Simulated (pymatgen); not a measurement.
# X-ray and neutron powder patterns of KAlSb₄

KAlSb₄, orthorhombic, space group Pnma (No. 62), a = 10.529 Å, b = 4.254 Å and c = 18.117 Å (computed by DFT). Both patterns were computed from this one structure by kinematic theory, for X-rays of 0.7749 Å and neutrons of 2.52 Å (nuclear scattering alone). The axis Q = 4π sin θ/λ doesn’t depend on the wavelength, so lines of the same planes stand at the same place.

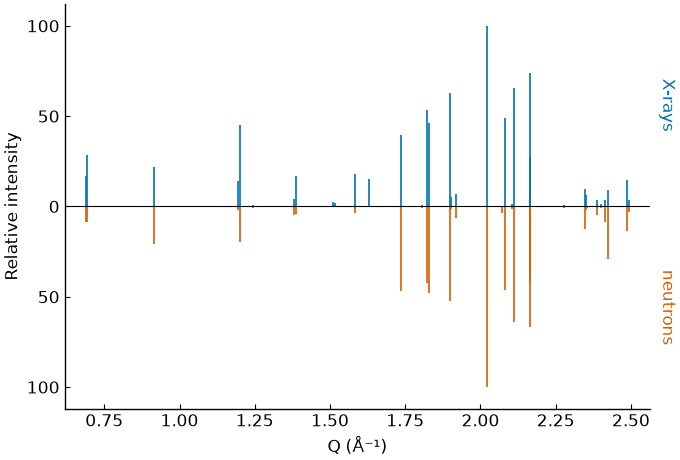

(212), at d = 3.108 Å, is the strongest line with both in the range shown. (103) goes from 45 % with X-rays to 20 % with neutrons. X-rays scatter from electrons, so Sb with 51 of them outweighs Al with 13, and the atoms' scattering falls off towards high Q. Neutrons scatter from nuclei, without such a fall-off, and with scattering lengths that have nothing to do with the number of electrons: 5.6 fm for Sb, 3.7 fm for K and 3.4 fm for Al. The X-ray pattern was computed with B factors of 0.5 to 0.8 Å², the neutron pattern with the atoms at rest. Both patterns are scaled to their strongest line in the range shown; lines under about 0.5 % are missing. The run says nothing on whether this crystal structure is the stable one.

What the underlying runs cost (pymatgen, KAlSb4), all on 1 thread of Arm Neoverse V1, shared host:

| run | wall time |
| --- | --- |
| X-ray powder pattern | 1.7 s |
| neutron powder pattern | 1.4 s |
